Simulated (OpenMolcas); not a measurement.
# Cl⁴⁺: CASSCF and CASPT2 terms and fine-structure levels, part 3 of 3

Aim: the low terms and levels of Cl⁴⁺, with their order and spacing, then second-order correlation under several settings.

OpenMolcas 26.06; ANO-RCC, DKH2, active space 3 electrons in 8 orbitals (3s 3p 4s 4p), orbitals: per spin and parity.

## 10. CASPT2: IPEA 0.25, sigma2 regulariser 0.3 (closed shells correlated: 2s 2p)

Input file a.inp:

```
>>> COPY JOB001 $Project.JobIph
&CASPT2
Multistate=1 1
Frozen=1 0
IPEA=0.25
Sig2=0.3
MaxIter=60
WThr=0.0 0.3 0.05
PrWF=0.5
NoMix
>>> COPY JOB002 $Project.JobIph
&CASPT2
Multistate=11 1 2 3 4 5 6 7 8 9 10 11
Frozen=1 0
IPEA=0.25
Sig2=0.3
MaxIter=60
WThr=0.0 0.3 0.05
PrWF=0.5
NoMix
>>> COPY JOB003 $Project.JobIph
&CASPT2
Multistate=3 1 2 3
Frozen=1 0
IPEA=0.25
Sig2=0.3
MaxIter=60
WThr=0.0 0.3 0.05
PrWF=0.5
NoMix
>>> COPY JOB004 $Project.JobIph
&CASPT2
Multistate=9 1 2 3 4 5 6 7 8 9
Frozen=1 0
IPEA=0.25
Sig2=0.3
MaxIter=60
WThr=0.0 0.3 0.05
PrWF=0.5
NoMix
```

Log:

```text
Orbital specifications:
      -----------------------

      Symmetry species                           1   2
                                                ag  au
      Frozen orbitals                            1   0
      Inactive orbitals                          1   3
      Active orbitals                            2   6
      Secondary orbitals                        47  40
      Deleted orbitals                           0   0
      Number of basis functions                 51  49
Type of calculation                        SS-CASPT2
      Fock operator                              state-specific
      IPEA shift                                 0.25
      Real shift                                 0.00
      Imaginary shift                            0.00
      Sigma^2 regularizer                        0.30
      The input orbitals will be transformed to quasi-canonical
Reference energy:        -455.2623598889
      E2 (Non-variational):      -0.1903943486
      Shift correction:          -0.0000000005
      E2 (Variational):          -0.1903943492
      Total energy:            -455.4527542381
      Residual norm:              0.0000001395
      Reference weight:           0.98290
      Contributions to the CASPT2 correlation energy
      Active & Virtual Only:         -0.0269564497
      One Inactive Excited:          -0.0396800253
      Two Inactive Excited:          -0.1237578736
::    CASPT2 Root  1     Total energy:   -455.45275424
Orbital specifications:
      -----------------------

      Symmetry species                           1   2
                                                ag  au
      Frozen orbitals                            1   0
      Inactive orbitals                          1   3
      Active orbitals                            2   6
      Secondary orbitals                        47  40
      Deleted orbitals                           0   0
      Number of basis functions                 51  49
Type of calculation                        MS-CASPT2
      Fock operator                              state-specific
      IPEA shift                                 0.25
      Real shift                                 0.00
      Imaginary shift                            0.00
      Sigma^2 regularizer                        0.30
      The input orbitals will be transformed to quasi-canonical
Reference energy:        -456.3100482136
      E2 (Non-variational):      -0.2013240536
      Shift correction:          -0.0000000050
      E2 (Variational):          -0.2013240586
      Total energy:            -456.5113722722
      Residual norm:              0.0000002371
      Reference weight:           0.97953
      Contributions to the CASPT2 correlation energy
      Active & Virtual Only:         -0.0393273718
      One Inactive Excited:          -0.0365363510
      Two Inactive Excited:          -0.1254603308
Reference energy:        -456.3100482136
      E2 (Non-variational):      -0.2013240599
      Shift correction:          -0.0000000050
      E2 (Variational):          -0.2013240649
      Total energy:            -456.5113722785
      Residual norm:              0.0000002371
      Reference weight:           0.97953
      Contributions to the CASPT2 correlation energy
      Active & Virtual Only:         -0.0393273781
      One Inactive Excited:          -0.0365363509
      Two Inactive Excited:          -0.1254603308
::    CASPT2 Root  1     Total energy:   -456.51137227
::    CASPT2 Root  2     Total energy:   -456.51137228
::    CASPT2 Root  3     Total energy:   -456.51137227
::    CASPT2 Root  4     Total energy:   -455.43986407
::    CASPT2 Root  5     Total energy:   -455.43868285
::    CASPT2 Root  6     Total energy:   -455.43872465
::    CASPT2 Root  7     Total energy:   -455.43873259
::    CASPT2 Root  8     Total energy:   -455.43934662
::    CASPT2 Root  9     Total energy:   -455.32847805
::    CASPT2 Root 10     Total energy:   -455.32847800
::    CASPT2 Root 11     Total energy:   -455.32847796
::    MS-CASPT2 Root  1     Total energy:   -456.51182054
::    MS-CASPT2 Root  2     Total energy:   -456.51182053
::    MS-CASPT2 Root  3     Total energy:   -456.51182053
::    MS-CASPT2 Root  4     Total energy:   -455.44481480
::    MS-CASPT2 Root  5     Total energy:   -455.43879933
::    MS-CASPT2 Root  6     Total energy:   -455.43866839
::    MS-CASPT2 Root  7     Total energy:   -455.43850440
::    MS-CASPT2 Root  8     Total energy:   -455.43456386
::    MS-CASPT2 Root  9     Total energy:   -455.32802978
::    MS-CASPT2 Root 10     Total energy:   -455.32802974
::    MS-CASPT2 Root 11     Total energy:   -455.32802970
Orbital specifications:
      -----------------------

      Symmetry species                           1   2
                                                ag  au
      Frozen orbitals                            1   0
      Inactive orbitals                          1   3
      Active orbitals                            2   6
      Secondary orbitals                        47  40
      Deleted orbitals                           0   0
      Number of basis functions                 51  49
Type of calculation                        MS-CASPT2
      Fock operator                              state-specific
      IPEA shift                                 0.25
      Real shift                                 0.00
      Imaginary shift                            0.00
      Sigma^2 regularizer                        0.30
      The input orbitals will be transformed to quasi-canonical
Reference energy:        -455.9537729377
      E2 (Non-variational):      -0.1730207600
      Shift correction:           0.0000000017
      E2 (Variational):          -0.1730207584
      Total energy:            -456.1267936961
      Residual norm:              0.0000002879
      Reference weight:           0.98720
      Contributions to the CASPT2 correlation energy
      Active & Virtual Only:         -0.0167336814
      One Inactive Excited:          -0.0318613147
      Two Inactive Excited:          -0.1244257639
Reference energy:        -455.9537729377
      E2 (Non-variational):      -0.1730208126
      Shift correction:           0.0000000017
      E2 (Variational):          -0.1730208109
      Total energy:            -456.1267937487
      Residual norm:              0.0000002879
      Reference weight:           0.98720
      Contributions to the CASPT2 correlation energy
      Active & Virtual Only:         -0.0167337336
      One Inactive Excited:          -0.0318613151
      Two Inactive Excited:          -0.1244257639
::    CASPT2 Root  1     Total energy:   -456.12679370
::    CASPT2 Root  2     Total energy:   -456.12679375
::    CASPT2 Root  3     Total energy:   -456.12679398
::    MS-CASPT2 Root  1     Total energy:   -456.12679398
::    MS-CASPT2 Root  2     Total energy:   -456.12679375
::    MS-CASPT2 Root  3     Total energy:   -456.12679370
Orbital specifications:
      -----------------------

      Symmetry species                           1   2
                                                ag  au
      Frozen orbitals                            1   0
      Inactive orbitals                          1   3
      Active orbitals                            2   6
      Secondary orbitals                        47  40
      Deleted orbitals                           0   0
      Number of basis functions                 51  49
Type of calculation                        MS-CASPT2
      Fock operator                              state-specific
      IPEA shift                                 0.25
      Real shift                                 0.00
      Imaginary shift                            0.00
      Sigma^2 regularizer                        0.30
      The input orbitals will be transformed to quasi-canonical
Reference energy:        -455.7352058484
      E2 (Non-variational):      -0.2553474105
      Shift correction:          -0.0038233682
      E2 (Variational):          -0.2591707787
      Total energy:            -455.9943766271
      Residual norm:              0.0000007053
      Reference weight:           0.90649
      Contributions to the CASPT2 correlation energy
      Active & Virtual Only:         -0.0933902655
      One Inactive Excited:          -0.0371143506
      Two Inactive Excited:          -0.1248427944
Reference energy:        -455.7352058484
      E2 (Non-variational):      -0.2553354813
      Shift correction:          -0.0037593712
      E2 (Variational):          -0.2590948526
      Total energy:            -455.9943007010
      Residual norm:              0.0000007018
      Reference weight:           0.90659
      Contributions to the CASPT2 correlation energy
      Active & Virtual Only:         -0.0933844292
      One Inactive Excited:          -0.0371070427
      Two Inactive Excited:          -0.1248440095
::    CASPT2 Root  1     Total energy:   -455.99437663
::    CASPT2 Root  2     Total energy:   -455.99430070
::    CASPT2 Root  3     Total energy:   -455.99429803
::    CASPT2 Root  4     Total energy:   -455.99429892
::    CASPT2 Root  5     Total energy:   -455.99430104
::    CASPT2 Root  6     Total energy:   -455.84807163
::    CASPT2 Root  7     Total energy:   -455.79012969
::    CASPT2 Root  8     Total energy:   -455.79012939
::    CASPT2 Root  9     Total energy:   -455.79012515
::    MS-CASPT2 Root  1     Total energy:   -455.99437780
::    MS-CASPT2 Root  2     Total energy:   -455.99430760
::    MS-CASPT2 Root  3     Total energy:   -455.99430013
::    MS-CASPT2 Root  4     Total energy:   -455.99429794
::    MS-CASPT2 Root  5     Total energy:   -455.99429199
::    MS-CASPT2 Root  6     Total energy:   -455.84807148
::    MS-CASPT2 Root  7     Total energy:   -455.79012969
::    MS-CASPT2 Root  8     Total energy:   -455.79012939
::    MS-CASPT2 Root  9     Total energy:   -455.79012515
```

This run: 26 s of run time, 1 thread, shared host.

SS-CASPT2: lowest energy less the reference's lowest, -0.2013 hartree; reference weights 0.878 to 0.987, a spread that points to intruder states, a small active space or orbitals unfit for some roots. These are the single-state energies of the run (the lines without MS-).

Levels with spin-orbit coupling, from the RASSI matrix with the averaged CASPT2 term energies on its diagonal:

```tsv
Configuration	Term	J	E (cm-1)	g	Leading %
3s2 3p	2P*	1/2	0.0	0.666	100
3s2 3p	2P*	3/2	1359	1.334	100
3s 3p2	4P	1/2	84510	2.670	100
3s 3p2	4P	3/2	84990	1.735	100
3s 3p2	4P	5/2	85770	1.601	100
3s 3p2	2D	3/2	114350	0.800	100
3s 3p2	2D	5/2	114430	1.201	100
3s 3p2	2S	1/2	146450	1.997	100
3s 3p2	2P	1/2	158620	0.671	100
3s 3p2	2P	3/2	159530	1.334	100
3p3	4S*	3/2	233220	2.001	100
3p3	2D*	3/2	236200	0.801	100
3p3	2D*	5/2	236250	1.200	100
3p3	2P*	1/2	260470	0.666	100
3p3	2P*	3/2	260620	1.334	100
```

## 11. The methods side by side

A. CASSCF
B. SS-CASPT2, IPEA 0.25, imaginary shift 0.1 (closed shells correlated: 2s 2p)
C. SS-CASPT2, IPEA 0.25, sigma2 regulariser 0.3 (closed shells correlated: 2s 2p)

Energies in cm-1 above each method's lowest level.

```csv
level,A,B,C
3s2 3p 2P* 1/2,0.0,0.0,0.0
3s2 3p 2P* 3/2,1359,1359,1359
3s 3p2 4P 1/2,78298,84510,84510
3s 3p2 4P 3/2,78783,84990,84990
3s 3p2 4P 5/2,79562,85770,85770
3s 3p2 2D 3/2,127027,114270,114350
3s 3p2 2D 5/2,127103,114350,114430
3s 3p2 2S 1/2,151249,146450,146450
3s 3p2 2P 1/2,172099,158620,158620
3s 3p2 2P 3/2,173028,159530,159530
3p3 4S* 3/2,230831,233220,233220
3p3 2D* 3/2,255787,236210,236200
3p3 2D* 5/2,255843,236260,236250
3p3 2P* 1/2,279044,260470,260470
3p3 2P* 3/2,279183,260620,260620
```

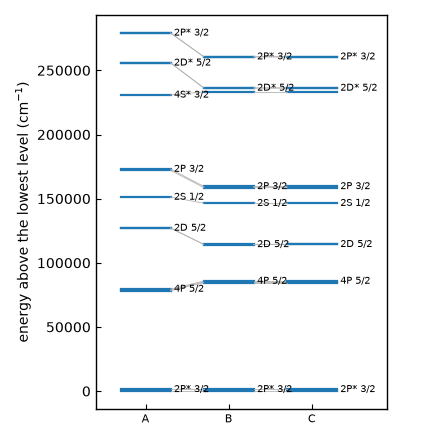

The same levels, method by method.

## 12. Results

The summary covers parts 1 to 3.

| quantity | value |
| --- | --- |
| method | SS-CASPT2, IPEA 0.25, imaginary shift 0.1 (closed shells correlated: 2s 2p) |
| lowest level | 3s2 3p 2P* 1/2, 100 % of that term, g = 0.666 |
| ground level listed by NIST | 2P°1/2 |
| first excited level | 3s2 3p 2P* 3/2 at 1359 cm-1 |
| lowest level of another term | 3s 3p2 4P 1/2 at 84510 cm-1 |
| spin-orbit lowering of the lowest level | 906 cm-1 |
| strongest of the lines computed, by gA, at CASSCF energies | 3s 3p2 2P 3/2 → 3s2 3p 2P* 3/2, 58.25 nm, A = 1.31e+10 s⁻¹ |

Cost and accuracy by method:

```csv
method,time of its own steps,time with the reference,mean absolute difference from method B (cm-1)
A. CASSCF,31 s,31 s,10000
"B. SS-CASPT2, IPEA 0.25, imaginary shift 0.1, +2s 2p",26 s,56 s,0
"C. SS-CASPT2, IPEA 0.25, sigma2 regulariser 0.3, +2s 2p",26 s,57 s,12
```

Times are of one thread on a shared host.

**Reading.** The multiplet 2P* is regular. Only the configurations of the active space and the roots asked for are present. Not all states of the active space went into the spin-orbit step. CASPT2 does not keep the components of a term degenerate, and the means are used. Reference weights range from 0.88 to 0.99, which points to intruder states or a small active space for some roots. The levels of the extra active shells were not computed. No d shell is active. Only valence configurations of the active space appear, up to the ionisation limit; * or ° marks odd parity.

Timing: 3 timed runs behind this took 26 to 31 s of wall time each, on one thread (processor not recorded).
